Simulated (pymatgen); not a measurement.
# What a change of the lattice constants does to the lines of SrCu₂B₂O₆

SrCu₂B₂O₆, tetragonal, space group I4cm (No. 108), a = 9.100 Å and c = 6.838 Å (computed by DFT). Kinematic patterns for Cu Kα₁ radiation (1.5406 Å), computed for this cell and for copies with all axes scaled by +0.5 % and +1.0 %.

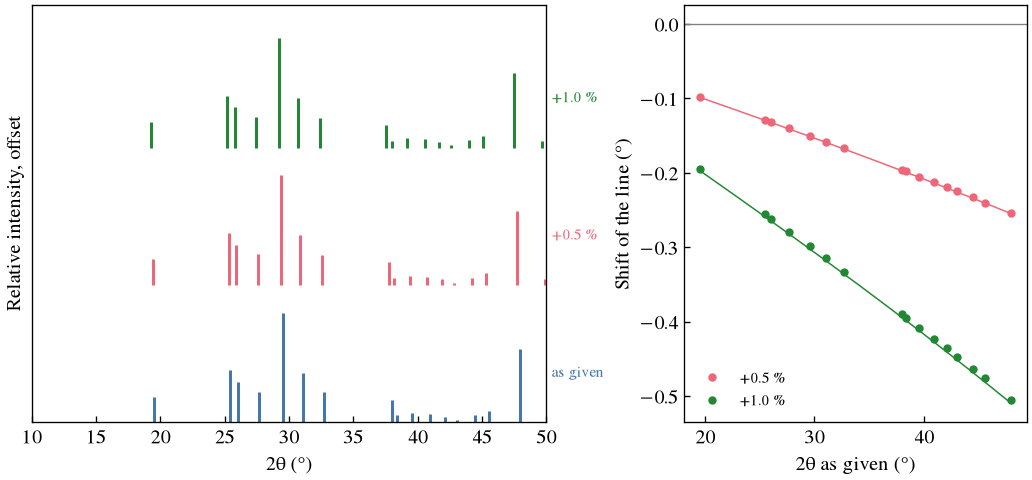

When every axis grows by 1.0 %, (200) at 19.49° moves by −0.20° and (402) at 47.99° by −0.51°. Differentiating Bragg's law gives Δ(2θ) = −2 tan θ · Δd/d (the curves on the right), so the same strain shifts lines at high angles most. That's why lattice constants are best taken from them. The run says nothing on whether this crystal structure is the stable one.

Wall times of the underlying runs (pymatgen, X-ray powder pattern, SrCu2B2O6): 3 runs, 1.5 to 1.6 s each, on 1 thread of Arm Neoverse V1, shared host.
